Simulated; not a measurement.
# AlP: band edges against volume, part 2 of 3

How does the volume move the gap of AlP? The cell was relaxed beforehand at this level; its volume lies 2.1 % under that of the starting entry.

DFT LDA, scalar-relativistic, plane waves, PAW.

So far, gap (eV): step 5 (effective masses, V/V0 1.06) 1.83.

## 6. Another volume, V/V0 1.03

The next volume of the series.

The cell differs from the one that the last finished run ended in (a 3.911 → 3.873 Å, b 3.911 → 3.873 Å, c 6.420 → 6.361 Å).

Contents of input.yaml:

```yaml
crystal:
  lattice:
    - [3.8727188587, -2.894e-07, 0.0]
    - [-1.9363591788, 3.3538730581, 0.0]
    - [0.0, 0.0, 6.3609999437]
  atoms:
    - { symbol: Al, position: [0.3333333333, 0.6666666667, 0.0001397082] }
    - { symbol: Al, position: [0.6666666667, 0.3333333333, 0.5001397082] }
    - { symbol: P, position: [0.3333333333, 0.6666666667, 0.3748602918] }
    - { symbol: P, position: [0.6666666667, 0.3333333333, 0.8748602918] }
kpoints:
  mp_grid: { grid: [9, 9, 4] }
hamiltonian:
  xc: lda
scf:
  occupations: { method: gaussian, width: 0.02 }
output:
  forces: true
  stress: true
  eigenvalues: true
relax:
  adjacent_minimum: "off"
  f_tol: 0.001
  max_steps: 60
  cell: { stress_tol: 0.02, fix: [volume] }
```

The run is started by

```bash
$ dft run input.yaml --threads 4 --pin off --max-ram 8192MiB --backend cpu --events-out ev --progress --plain --runs-dir out
```

Numbers of over 12 decimals in the logs are rounded to 6 here.

Log:

```text
[...]
Crystal: 4 atoms, lattice volume = 82.621 Å³
Basis set: ecut = 420 eV, 1641 PW (Γ)
Bands: 12, of which v1, the nominal top of the filled ones, is band 8 counted from 1 (7 counted from 0)
Symmetry: 12 space group operations
[...]
k-points: 36 of 324 (time reversal used)
[...]
--- Relaxed structure (3 steps of the walk, 3 accepted, 1 SCFs on fresh bases) ---
[...]
cell:  # Å, volume = 82.6205 Å³
    - [3.873145, -2.8938692592961436e-7, 0]
    - [-1.936572, 3.354242, 0]
    - [0.0, 0, 6.359601]
  atoms:
    - { symbol: Al, position: [0.333333, 0.666667, 6.640761063968128e-5] }
    - { symbol: Al, position: [0.666667, 0.333333, 0.500066] }
    - { symbol: P, position: [0.333333, 0.666667, 0.374934] }
    - { symbol: P, position: [0.666667, 0.333333, 0.874934] }
[key lines of the parts left out:]
SCF converged after 3 iterations
Free energy (F): -2480.051855 eV
Fermi energy:    5.746449 eV
P = ⅓ Tr σ = -2.5010 GPa (-25.010 kbar)
```

The job ended after 8.1 s (4 threads of Arm Neoverse N1, shared host; peak memory 0.39 GiB; 30 s of CPU time).

Little changed from the start: no atom moved by 0.005 Å and no cell edge by 0.1 %.

## 7. Bands over the whole zone, band mesh 12×12×8, V/V0 1.03

Contents of input.yaml:

```yaml
crystal:
  lattice:
    - [3.8731446829, -2.894e-07, 0.0]
    - [-1.9365720908, 3.3542418326, 0.0]
    - [0.0, 0.0, 6.3596013291]
  atoms:
    - { symbol: Al, position: [0.3333333333, 0.6666666667, 6.64076e-05] }
    - { symbol: Al, position: [0.6666666667, 0.3333333333, 0.5000664076] }
    - { symbol: P, position: [0.3333333333, 0.6666666667, 0.3749335924] }
    - { symbol: P, position: [0.6666666667, 0.3333333333, 0.8749335924] }
kpoints:
  mp_grid: { grid: [9, 9, 4] }
  band_path:
    path:
      - [[0.0, 0.0, 0.0], [0.5, 0.0, 0.0], [0.33333333, 0.33333333, 0.0], [0.0, 0.0, 0.0], [0.0, 0.0, 0.5], [0.5, 0.0, 0.5], [0.33333333, 0.33333333, 0.5], [0.0, 0.0, 0.5]]
      - [[0.5, 0.0, 0.5], [0.5, 0.0, 0.0]]
      - [[0.33333333, 0.33333333, 0.5], [0.33333333, 0.33333333, 0.0]]
    npoints: 8
hamiltonian:
  xc: lda
scf:
  occupations: { method: gaussian, width: 0.01 }
  n_extra_bands: 10
output:
  eigenvalues: true
  boltztrap: { nscf_kmesh: [12, 12, 8] }
checkpoint:
  read: start.run
  write: ck
  compress: false
  write_wavefunctions: false
  write_every: 100000
```

Log:

```text
[...]
Crystal: 4 atoms, lattice volume = 82.621 Å³
Basis set: ecut = 420 eV, 1641 PW (Γ)
Bands: 18, of which v1, the nominal top of the filled ones, is band 8 counted from 1 (7 counted from 0)
Symmetry: 12 space group operations
[...]
k-points: 36 of 324 (time reversal used)
[...]
--- Band table (eV; the first three rows and the last of 36) ---
  k-point 0: bands = [... 4 lower, 3.8994, 4.7069, 4.8212, 4.8212, 7.0602, 7.8194, 8.9659, 8.9659, ... 6 higher]
  k-point 1: bands = [... 4 lower, 4.0135, 4.0135, 4.6604, 4.6604, 7.2749, 8.5157, 9.0769, 9.0769, ... 6 higher]
  k-point 2: bands = [... 4 lower, 4.3141, 4.3141, 4.3141, 4.3141, 7.8762, 7.8762, 9.4830, 9.4830, ... 6 higher]
  k-point 35: bands = [... 4 lower, 1.3695, 1.3695, 3.5916, 3.5916, 7.7926, 7.7926, 9.4062, 9.4062, ... 6 higher]
[key lines of the parts left out:]
SCF converged after 6 iterations
Free energy (F): -2480.051855 eV
Fermi energy:    5.746538 eV
```

Elapsed: 9.1 s, on 4 threads; peak memory 0.38 GiB.

The electronic bands at the labelled points (eV, zero at the Fermi level of the run; v1 is the highest filled band, c1 the lowest empty one):

```csv
point,v4,v3,v2,v1,c1,c2,c3,c4
Γ,-1.85,-1.04,-0.93,-0.93,1.31,2.07,3.22,3.22
M,-4.44,-3.10,-2.97,-1.77,0.89,2.33,2.92,3.72
K,-5.03,-3.52,-3.52,-3.36,1.19,5.04,5.04,5.11
Γ,-1.85,-1.04,-0.93,-0.93,1.31,2.07,3.22,3.22
A,-1.43,-1.43,-1.43,-1.43,2.13,2.13,3.74,3.74
L,-2.58,-2.58,-2.55,-2.55,1.24,1.24,2.25,2.25
H,-4.38,-4.38,-2.15,-2.15,2.05,2.05,3.66,3.66
A,-1.43,-1.43,-1.43,-1.43,2.13,2.13,3.74,3.74
jump to L,-2.58,-2.58,-2.55,-2.55,1.24,1.24,2.25,2.25
M,-4.44,-3.10,-2.97,-1.77,0.89,2.33,2.92,3.72
jump to H,-4.38,-4.38,-2.15,-2.15,2.05,2.05,3.66,3.66
K,-5.03,-3.52,-3.52,-3.36,1.19,5.04,5.04,5.11
```

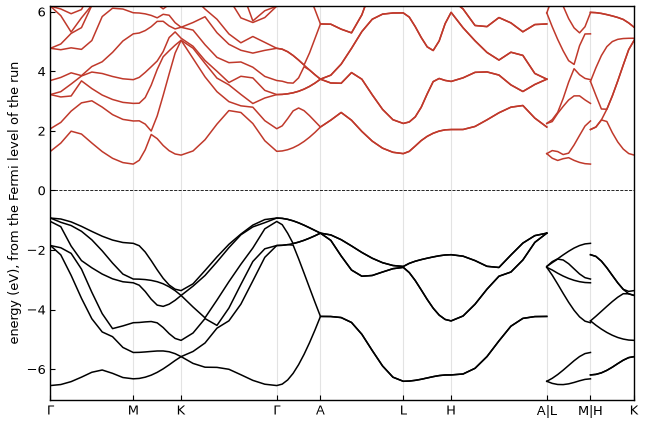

Electronic bands along the path; lines of filled and empty bands in two colours.

The path shows an indirect gap of 1.81 eV (valence top at Γ, conduction bottom at M). The least direct gap is 2.24 eV.

## 8. Effective masses, V/V0 1.03

input.yaml, the sections that differ from step 7:

```yaml
kpoints:
  mp_grid: { grid: [9, 9, 4] }
output:
  eigenvalues: true
  eigenstates:
    kpoints:
      - [0.0, -0.5, 0.0]
      - [0.004931441, -0.50246572, 0.0]
      - [0.0, -0.495729247, 0.0]
      - [0.0, -0.5, 0.008097296]
      - [0.003487055, -0.498723649, 0.0]
      - [0.003487056, -0.504763406, 0.0]
      - [0.003487055, -0.501743527, 0.005725653]
      - [0.003487055, -0.501743527, -0.005725653]
      [... 204 more points cut here ...]
# crystal, hamiltonian, scf, checkpoint: as in step 7
```

Log:

```text
[...]
Crystal: 4 atoms, lattice volume = 82.621 Å³
Basis set: ecut = 420 eV, 1641 PW (Γ)
Bands: 18, of which v1, the nominal top of the filled ones, is band 8 counted from 1 (7 counted from 0)
Symmetry: 12 space group operations
[...]
k-points: 36 of 324 (time reversal used)
[...]
--- Band table (eV; the first three rows and the last of 36) ---
  k-point 0: bands = [... 4 lower, 3.8994, 4.7069, 4.8212, 4.8212, 7.0602, 7.8194, 8.9659, 8.9659, ... 6 higher]
  k-point 1: bands = [... 4 lower, 4.0135, 4.0135, 4.6604, 4.6604, 7.2749, 8.5157, 9.0769, 9.0769, ... 6 higher]
  k-point 2: bands = [... 4 lower, 4.3141, 4.3141, 4.3141, 4.3141, 7.8762, 7.8762, 9.4830, 9.4830, ... 6 higher]
  k-point 35: bands = [... 4 lower, 1.3695, 1.3695, 3.5916, 3.5916, 7.7926, 7.7926, 9.4062, 9.4062, ... 6 higher]
[key lines of the parts left out:]
SCF converged after 6 iterations
Free energy (F): -2480.051855 eV
Fermi energy:    5.746538 eV
```

Run time: 13 s. Hardware: 4 threads; peak memory 0.4 GiB.

At V/V0 = 1.03 the gap is 1.81 eV, from Γ to M, against 1.83 eV (Γ to M) at 1.06.

## 9. Another volume, V/V0 0.97

The next volume of the series.

The cell differs from the one that the last finished run ended in (a 3.873 → 3.796 Å, b 3.873 → 3.796 Å, c 6.360 → 6.235 Å).

Contents of input.yaml:

```yaml
crystal:
  lattice:
    - [3.796011099, -2.836e-07, 0.0]
    - [-1.8980053039, 3.2874421866, 0.0]
    - [0.0, 0.0, 6.2350062754]
  atoms:
    - { symbol: Al, position: [0.3333333333, 0.6666666667, 0.0001397082] }
    - { symbol: Al, position: [0.6666666667, 0.3333333333, 0.5001397082] }
    - { symbol: P, position: [0.3333333333, 0.6666666667, 0.3748602918] }
    - { symbol: P, position: [0.6666666667, 0.3333333333, 0.8748602918] }
kpoints:
  mp_grid: { grid: [9, 9, 4] }
hamiltonian:
  xc: lda
scf:
  occupations: { method: gaussian, width: 0.02 }
output:
  forces: true
  stress: true
  eigenvalues: true
relax:
  adjacent_minimum: "off"
  f_tol: 0.001
  max_steps: 60
  cell: { stress_tol: 0.02, fix: [volume] }
```

Log:

```text
[...]
Crystal: 4 atoms, lattice volume = 77.808 Å³
Basis set: ecut = 420 eV, 1521 PW (Γ)
Bands: 12, of which v1, the nominal top of the filled ones, is band 8 counted from 1 (7 counted from 0)
Symmetry: 12 space group operations
[...]
k-points: 36 of 324 (time reversal used)
[...]
--- Relaxed structure (3 steps of the walk, 3 accepted, 1 SCFs on fresh bases) ---
[...]
cell:  # Å, volume = 77.8077 Å³
    - [3.795469, -2.8355675943374067e-7, 0]
    - [-1.897734, 3.286973, 0]
    - [0, 0, 6.236786]
  atoms:
    - { symbol: Al, position: [0.333333, 0.666667, 0.000220736] }
    - { symbol: Al, position: [0.666667, 0.333333, 0.500221] }
    - { symbol: P, position: [0.333333, 0.666667, 0.374779] }
    - { symbol: P, position: [0.666667, 0.333333, 0.874779] }
[key lines of the parts left out:]
SCF converged after 3 iterations
Free energy (F): -2480.049735 eV
Fermi energy:    6.317924 eV
P = ⅓ Tr σ = 2.9202 GPa (29.202 kbar)
```

Elapsed: 7.8 s, on 4 threads; peak memory 0.38 GiB; 29 s of CPU time.

Little changed from the start: no atom moved by 0.005 Å and no cell edge by 0.1 %.

## 10. Bands over the whole zone, band mesh 12×12×8, V/V0 0.97

Contents of input.yaml:

```yaml
crystal:
  lattice:
    - [3.7954694452, -2.836e-07, 0.0]
    - [-1.897734477, 3.2869731006, 0.0]
    - [0.0, 0.0, 6.2367860058]
  atoms:
    - { symbol: Al, position: [0.3333333333, 0.6666666667, 0.0002207359] }
    - { symbol: Al, position: [0.6666666667, 0.3333333333, 0.5002207359] }
    - { symbol: P, position: [0.3333333333, 0.6666666667, 0.3747792641] }
    - { symbol: P, position: [0.6666666667, 0.3333333333, 0.8747792641] }
kpoints:
  mp_grid: { grid: [9, 9, 4] }
  band_path:
    path:
      - [[0.0, 0.0, 0.0], [0.5, 0.0, 0.0], [0.33333333, 0.33333333, 0.0], [0.0, 0.0, 0.0], [0.0, 0.0, 0.5], [0.5, 0.0, 0.5], [0.33333333, 0.33333333, 0.5], [0.0, 0.0, 0.5]]
      - [[0.5, 0.0, 0.5], [0.5, 0.0, 0.0]]
      - [[0.33333333, 0.33333333, 0.5], [0.33333333, 0.33333333, 0.0]]
    npoints: 8
hamiltonian:
  xc: lda
scf:
  occupations: { method: gaussian, width: 0.01 }
  n_extra_bands: 10
output:
  eigenvalues: true
  boltztrap: { nscf_kmesh: [12, 12, 8] }
checkpoint:
  read: start.run
  write: ck
  compress: false
  write_wavefunctions: false
  write_every: 100000
```

Log:

```text
[...]
Crystal: 4 atoms, lattice volume = 77.808 Å³
Basis set: ecut = 420 eV, 1521 PW (Γ)
Bands: 18, of which v1, the nominal top of the filled ones, is band 8 counted from 1 (7 counted from 0)
Symmetry: 12 space group operations
[...]
k-points: 36 of 324 (time reversal used)
[...]
--- Band table (eV; the first three rows and the last of 36) ---
  k-point 0: bands = [... 4 lower, 4.4465, 5.2832, 5.4188, 5.4188, 7.8581, 8.9074, 9.6171, 9.6171, ... 6 higher]
  k-point 1: bands = [... 4 lower, 4.5665, 4.5665, 5.2490, 5.2490, 8.0785, 9.4789, 9.7192, 9.7192, ... 6 higher]
  k-point 2: bands = [... 4 lower, 4.8834, 4.8834, 4.8834, 4.8834, 8.6999, 8.6999, 10.1290, 10.1290, ... 6 higher]
  k-point 35: bands = [... 4 lower, 1.7137, 1.7137, 4.1169, 4.1169, 8.4556, 8.4556, 9.9907, 9.9907, ... 6 higher]
[key lines of the parts left out:]
SCF converged after 6 iterations
Free energy (F): -2480.049735 eV
Fermi energy:    6.318016 eV
```

Wall time 8.8 s (4 threads); peak memory 0.37 GiB; 34 s of CPU time.

The electronic bands at the labelled points (eV, zero at the Fermi level of the run; v1 is the highest filled band, c1 the lowest empty one):

```csv
point,v4,v3,v2,v1,c1,c2,c3,c4
Γ,-1.87,-1.03,-0.90,-0.90,1.54,2.59,3.30,3.30
M,-4.63,-3.20,-3.11,-1.79,0.86,2.37,3.08,3.75
K,-5.29,-3.68,-3.68,-3.51,1.05,5.19,5.34,5.34
Γ,-1.87,-1.03,-0.90,-0.90,1.54,2.59,3.30,3.30
A,-1.44,-1.44,-1.44,-1.44,2.38,2.38,3.81,3.81
L,-2.65,-2.65,-2.62,-2.62,1.29,1.29,2.25,2.25
H,-4.60,-4.60,-2.20,-2.20,2.14,2.14,3.67,3.67
A,-1.44,-1.44,-1.44,-1.44,2.38,2.38,3.81,3.81
jump to L,-2.65,-2.65,-2.62,-2.62,1.29,1.29,2.25,2.25
M,-4.63,-3.20,-3.11,-1.79,0.86,2.37,3.08,3.75
jump to H,-4.60,-4.60,-2.20,-2.20,2.14,2.14,3.67,3.67
K,-5.29,-3.68,-3.68,-3.51,1.05,5.19,5.34,5.34
```

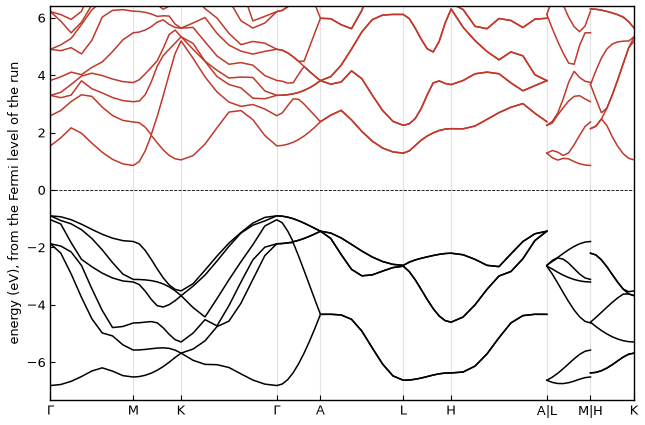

Electronic bands along the path; lines of filled and empty bands in two colours.

The path shows an indirect gap of 1.75 eV (valence top at Γ, conduction bottom at M). The least direct gap is 2.44 eV.

## 11. Effective masses, V/V0 0.97

input.yaml, the sections that differ from step 10:

```yaml
kpoints:
  mp_grid: { grid: [9, 9, 4] }
output:
  eigenvalues: true
  eigenstates:
    kpoints:
      - [0.0, -0.5, 0.0]
      - [0.004832542, -0.502416271, 0.0]
      - [0.0, -0.495814896, 0.0]
      - [0.0, -0.5, 0.007940923]
      - [0.003417123, -0.498749246, 0.0]
      - [0.003417123, -0.504667877, 0.0]
      - [0.003417123, -0.501708561, 0.00561508]
      - [0.003417123, -0.501708561, -0.00561508]
      [... 204 more points cut here ...]
# crystal, hamiltonian, scf, checkpoint: as in step 10
```

Log:

```text
[...]
Crystal: 4 atoms, lattice volume = 77.808 Å³
Basis set: ecut = 420 eV, 1521 PW (Γ)
Bands: 18, of which v1, the nominal top of the filled ones, is band 8 counted from 1 (7 counted from 0)
Symmetry: 12 space group operations
[...]
k-points: 36 of 324 (time reversal used)
[...]
--- Band table (eV; the first three rows and the last of 36) ---
  k-point 0: bands = [... 4 lower, 4.4465, 5.2832, 5.4188, 5.4188, 7.8581, 8.9074, 9.6171, 9.6171, ... 6 higher]
  k-point 1: bands = [... 4 lower, 4.5665, 4.5665, 5.2490, 5.2490, 8.0785, 9.4789, 9.7192, 9.7192, ... 6 higher]
  k-point 2: bands = [... 4 lower, 4.8834, 4.8834, 4.8834, 4.8834, 8.6999, 8.6999, 10.1290, 10.1290, ... 6 higher]
  k-point 35: bands = [... 4 lower, 1.7137, 1.7137, 4.1169, 4.1169, 8.4556, 8.4556, 9.9907, 9.9907, ... 6 higher]
[key lines of the parts left out:]
SCF converged after 6 iterations
Free energy (F): -2480.049735 eV
Fermi energy:    6.318016 eV
```

Elapsed: 14 s, on 4 threads; peak memory 0.39 GiB.

Principal masses from central differences at 0.008 and 0.03 1/Å; none where several bands meet, where no mass tensor could be fitted or where the gap at the point is too small for a parabola; further search points (duplicates, points on the flank of a listed extremum, points without a mass tensor) are left out. Band extrema:

```csv
band,point,k1,k2,k3,valleys in the zone,degeneracy,E - E_VBM (eV),direct gap there (eV),m1 (m_e),m2 (m_e),m3 (m_e),DOS mass of one valley (m_e),conductivity mass (m_e),non-parabolicity (1/eV)
conduction,M,0,-0.5,0,3,1,1.756,2.65,0.13,1.02,1.02,0.512,0.311,-
conduction,K,0.3333,0.3333,0,2,1,1.949,4.563,0.272,0.461,0.461,0.387,0.374,-
valence,Γ,0,0,0,1,2,0,2.439,-,-,-,-,-,-
```

At V/V0 = 0.97 the gap is 1.76 eV, from Γ to M, against 1.81 eV (Γ to M) at 1.03.

## 12. Another volume, V/V0 0.94

The next volume of the series.

The cell differs from the one that the last finished run ended in (a 3.795 → 3.756 Å, b 3.795 → 3.756 Å, c 6.237 → 6.170 Å).

Contents of input.yaml:

```yaml
crystal:
  lattice:
    - [3.756466441, -2.807e-07, 0.0]
    - [-1.8782329774, 3.2531955067, 0.0]
    - [0.0, 0.0, 6.1700535699]
  atoms:
    - { symbol: Al, position: [0.3333333333, 0.6666666667, 0.0001397082] }
    - { symbol: Al, position: [0.6666666667, 0.3333333333, 0.5001397082] }
    - { symbol: P, position: [0.3333333333, 0.6666666667, 0.3748602918] }
    - { symbol: P, position: [0.6666666667, 0.3333333333, 0.8748602918] }
kpoints:
  mp_grid: { grid: [9, 9, 4] }
hamiltonian:
  xc: lda
scf:
  occupations: { method: gaussian, width: 0.02 }
output:
  forces: true
  stress: true
  eigenvalues: true
relax:
  adjacent_minimum: "off"
  f_tol: 0.001
  max_steps: 60
  cell: { stress_tol: 0.02, fix: [volume] }
```

Log:

```text
[...]
Crystal: 4 atoms, lattice volume = 75.401 Å³
Basis set: ecut = 420 eV, 1497 PW (Γ)
Bands: 12, of which v1, the nominal top of the filled ones, is band 8 counted from 1 (7 counted from 0)
Symmetry: 12 space group operations
[...]
k-points: 36 of 324 (time reversal used)
[...]
--- Relaxed structure (3 steps of the walk, 3 accepted, 1 SCFs on fresh bases) ---
[...]
cell:  # Å, volume = 75.4013 Å³
    - [3.755275, -2.8061482726106345e-7, 0]
    - [-1.877637, 3.252164, 0]
    - [0, 0, 6.173969]
  atoms:
    - { symbol: Al, position: [0.333333, 0.666667, 0.000316274] }
    - { symbol: Al, position: [0.666667, 0.333333, 0.500316] }
    - { symbol: P, position: [0.333333, 0.666667, 0.374684] }
    - { symbol: P, position: [0.666667, 0.333333, 0.874684] }
[key lines of the parts left out:]
SCF converged after 3 iterations
Free energy (F): -2479.980957 eV
Fermi energy:    6.628528 eV
P = ⅓ Tr σ = 6.3217 GPa (63.217 kbar)
```

Wall time 7.6 s (4 threads); peak memory 0.38 GiB.

Little changed from the start: no atom moved by 0.005 Å and no cell edge by 0.1 %.

(Continued in part 3 of 3.)

[Launcher and loader lines and one remark on files are left out of these logs.]

[Logs are printed without paths, hosts, clocks, repeated set-up lines and the standing remarks that a program may print on its own settings, such as how far it seeks lower states.]

[Hosts, paths, dates, database ids (printed as entryN), source tags and the programs' standing remarks are cut or masked in the printed files.]
